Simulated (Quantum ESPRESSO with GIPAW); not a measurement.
# NMR shielding of BN under strain

BN (space group Fmm2, No. 42). GIPAW with PBEsol, as programmed for Quantum ESPRESSO, gave the shielding tensors, with the atoms relaxed in each cell. The cell was strained equally along all axes, from −1.5 to 1.5 %. Lines are parabolas through the points.

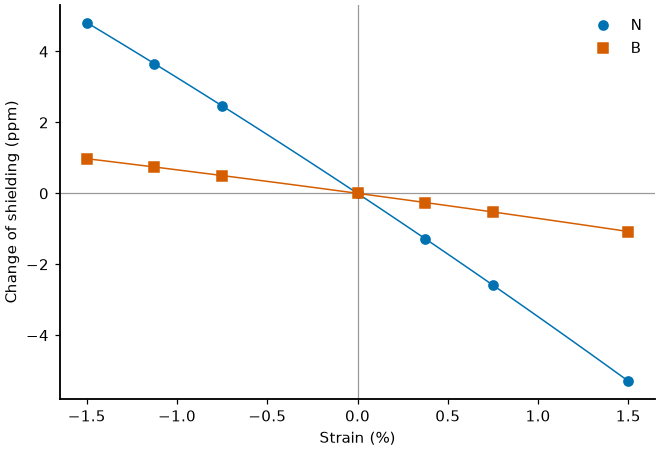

| strain (%) | mean bond at N (Å) | N (ppm) | B (ppm) |
| --- | --- | --- | --- |
| −1.5 | 1.423 | 110.8 | 59.9 |
| −1.1 | 1.428 | 109.7 | 59.6 |
| −0.8 | 1.434 | 108.5 | 59.4 |
| 0.0 | 1.445 | 106.0 | 58.9 |
| 0.4 | 1.450 | 104.7 | 58.6 |
| 0.8 | 1.455 | 103.4 | 58.4 |
| 1.5 | 1.466 | 100.7 | 57.8 |

N moves more, by −3.4 ppm for 1 % of strain near zero. Its mean bond grows from 1.423 to 1.466 Å over the series, so a bond longer by 0.01 Å goes with −2.33 ppm of shielding. Less shielding means a higher shift, so its line moves to the left in the spectrum as the crystal is stretched. Zero strain is the given cell, which needn't be this functional's own rest cell. This is not the usual form of BN, which has the space group P6₃/mmc.

Unless a measurement is named, the values are calculated.

Wall times in the study that this comes from, which may hold more runs than are used here (PBEsol, BN, 2 atoms, k-mesh 9×9×9, cutoff 55 Ry), all on 4 MPI ranks of Arm Neoverse V1, shared host:

| program | run | runs | wall time |
| --- | --- | --- | --- |
| Quantum ESPRESSO's pw.x | SCF | 6 | 7.5 to 8.9 s each |
| Quantum ESPRESSO's gipaw.x | NMR shieldings | 7 | 70 to 73 s each |

Each time is that of one step. Some steps read the files of earlier runs, which need not all be listed here.

[This study's Quantum ESPRESSO runs used a patched development version (8.0dev).]
